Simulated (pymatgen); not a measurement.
# H₂SeO₃ in two crystal structures

H₂SeO₃ is shown here in two structures: triclinic P1 with a = 4.698 Å, b = 5.042 Å, c = 5.828 Å, α = 102.4°, β = 91.5° and γ = 98.6°, and orthorhombic P2₁2₁2₁ with a = 5.038 Å, b = 5.933 Å and c = 9.011 Å; both cells were computed by DFT. Both are simulations from the crystal structure: Cu Kα radiation (1.5418 Å), from 0° to 35°, kinematic theory, B factors of 0.3 to 0.5 Å². Lines under 2 % of the strongest are left out.

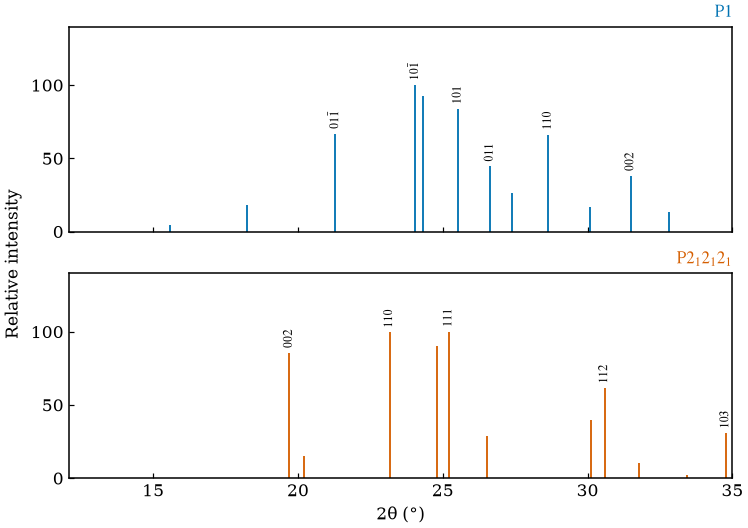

A line at 24.02° (100 %) points to P1: P2₁2₁2₁ has none within 0.6° of it. A line at 23.16° (99 %) points to P2₁2₁2₁: P1 has none within 0.6° of it. The P1 form takes 11.1 Å³ an atom, the P2₁2₁2₁ form 11.2 Å³. The simulation doesn't tell which of the two is stable.

What the underlying runs cost (pymatgen, X-ray powder pattern, H2SeO3): 2 runs, 1.4 s each, on 1 thread of Arm Neoverse V1, shared host.
